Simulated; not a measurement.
# SnO: Seebeck coefficient against doping

SnO, orthorhombic, space group Pmn2₁ (No. 31); a = 3.318 Å, b = 5.716 Å and c = 3.875 Å. Bands from the unnamed code (PBEsol, 16 × 10 × 14 k-points) were interpolated to a fine mesh. The curves assume rigid bands and one relaxation time τ for all carriers. The cell was relaxed with the same functional.

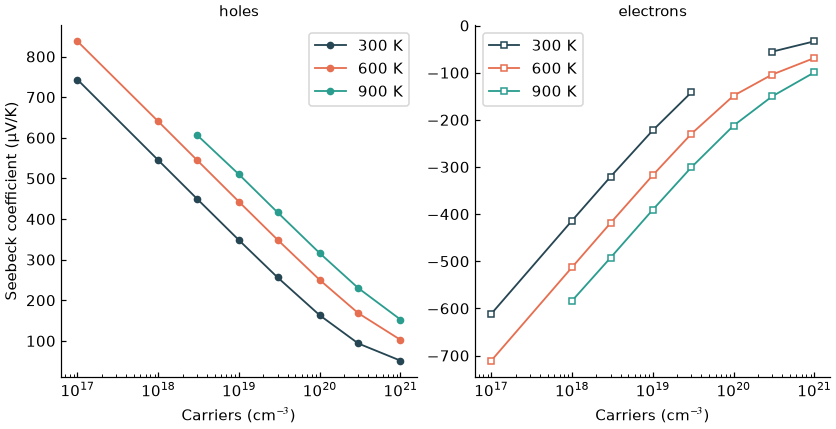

With 3 × 10¹⁹ carriers per cm³ at 300 K, holes give 256 µV/K and electrons −142 µV/K. Between 10¹⁸ and 10¹⁹ cm⁻³ |S| of holes falls by 197 µV/K, close to (k_B/e) ln 10 = 198 µV/K, the step per tenfold doping when carriers are few enough for Boltzmann statistics. From 10²⁰ to 10²¹ cm⁻³ |S| of holes falls by only 112 µV/K; at the heavier doping the Fermi level lies 0.24 eV inside the band. Heating from 300 to 900 K raises |S| at every doping shown. Points that the mesh of k-points doesn't resolve are missing. Points at which carriers of both signs conduct are left out, since they hang on the gap, which PBEsol underestimates as a rule. The bands have no spin–orbit coupling, which in a crystal with Sn shifts and splits the band edges somewhat. Whether SnO takes this structure at room conditions isn't tested here.

Unless a measurement is named, the values are calculated.

Measured cost of this study's runs, whether or not they are used above (unnamed code, PBEsol, SnO, 4 atoms, cutoff 420 eV), all on 2 threads of Intel Xeon Platinum 8488C (Sapphire Rapids), shared host:

| run | k-mesh | dense mesh | runs | wall time |
| --- | --- | --- | --- | --- |
| SCF | 6×4×4 | – | 1 | 1.8 s |
| cell relaxation | 8×6×6 | – | 1 | 85 s |
| cell relaxation | 8×6×8 | – | 2 | 13 to 67 s each |
| SCF | 8×6×8 | – | 1 | 6.1 s |
| SCF, dense-mesh levels and bands, from a saved state | 8×6×8 | 16×10×14 | 1 | 30 s |
| SCF and states at listed k-points, from a saved state | 8×6×8 | – | 3 | 8.5 to 18 s each |
